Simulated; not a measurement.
# Gap against volume in glassy 66SiO2-6Al2O3-14Na2O-14Li2O (mol %) (109 atoms)

Density of this cell: 2.51 g/cm³. The cell holds 109 atoms: 23 Si, 4 Al, 10 Na, 10 Li and 62 O. Cell: a = 11.014 Å, b = 11.404 Å, c = 10.766 Å, α = 90.7°, β = 90.6°, γ = 90.5°. The starting structure: 109 atoms (23 Si, 4 Al, 10 Na, 10 Li, 62 O) placed at random at 2.41 g/cm³, melted at 4000 K for 10 ps at fixed volume with the Morse and Coulomb pair potential with partial charges (Pedone, Malavasi, Menziani, Cormack and Segre, J. Phys. Chem. B 110, 11780 (2006)). Quenched from 4000 K to 300 K at 50 K/ps and fixed volume, held 10 ps at zero pressure, then minimised at fixed cell.

Calculated with an electronic-structure code: Kohn-Sham DFT, r2SCAN, PAW (set soft_2), plane waves; cutoff 500 eV, Γ point, fixed occupations. The relaxed cell was scaled evenly and the atoms were relaxed at each volume. The gap is that between the highest filled and the lowest empty Kohn-Sham level on the run's k-points.

```
volume (Å³/atom)  gap (eV)
          11.162               4.303
          11.658                   ?
          12.030               3.674
          12.402               3.559
          12.774               3.434
          13.147               3.349
```

**Question.** Fit a straight line in ln V to the rows given and interpolate to the withheld row.

Worked fit:

A volume deformation potential makes the spacing linear in u = ln(V/V0), with V0 = 12.402 Å³ the relaxed volume; v is the spacing.

```
u = ln(V/V0)  v (eV)
   -0.105361  4.3033
  -0.0304589  3.6736
           0  3.5589
   0.0295584   3.434
   0.0582680  3.3491
```

With n = 5: mean u = -0.00959867, mean v = 3.66378, Σ(u − ū)² = 0.015837, Σ(u − ū)(v − v̄) = -0.092807. Slope b = -0.092807 / 0.015837 = -5.8602; intercept a = v̄ − b ū = 3.6075.

At the withheld volume u = -0.06188, and v = a + b u.

Prediction at 11.658: 3.970 eV. The run gave 3.937 eV, so the fit is high by 0.033 eV (0.84 % of the value).

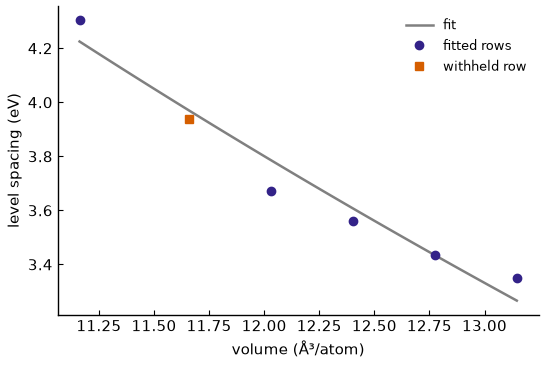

The fit, the rows that it rests on and the withheld row.

The slope, -5.86 eV, says that the spacing narrows on expansion. Among the rows given, the largest miss of the fit is at 12.030, by 0.11 eV (12 % of the range of the table).

Limits: The table spans 16 % in volume, wide for a linear law. Semilocal functionals tend to put gaps under measured ones. Only the Γ point is sampled. Atoms move by up to 1.1 Å in these relaxations, so the structure changes along the series. Defect or tail levels can set the spacing of a disordered cell.

Measured cost of this study's runs, whether or not they are used above (r2SCAN, Na10Li10Al4Si23O62, 109 atoms, k-mesh 1×1×1, cutoff 500 eV), all on 4 threads of Arm Neoverse V1, shared host:

| run | runs | wall time |
| --- | --- | --- |
| SCF and DOS | 1 | 74 s |
| relaxation of atoms | 5 | 7.8 to 23 min each |

[Logs are printed without paths, hosts, clocks, repeated set-up lines and the standing remarks that a program may print on its own settings, such as how far it seeks lower states.]

[Hosts, paths, dates, database ids (printed as entryN), source tags and the programs' standing remarks are cut or masked in the printed files.]
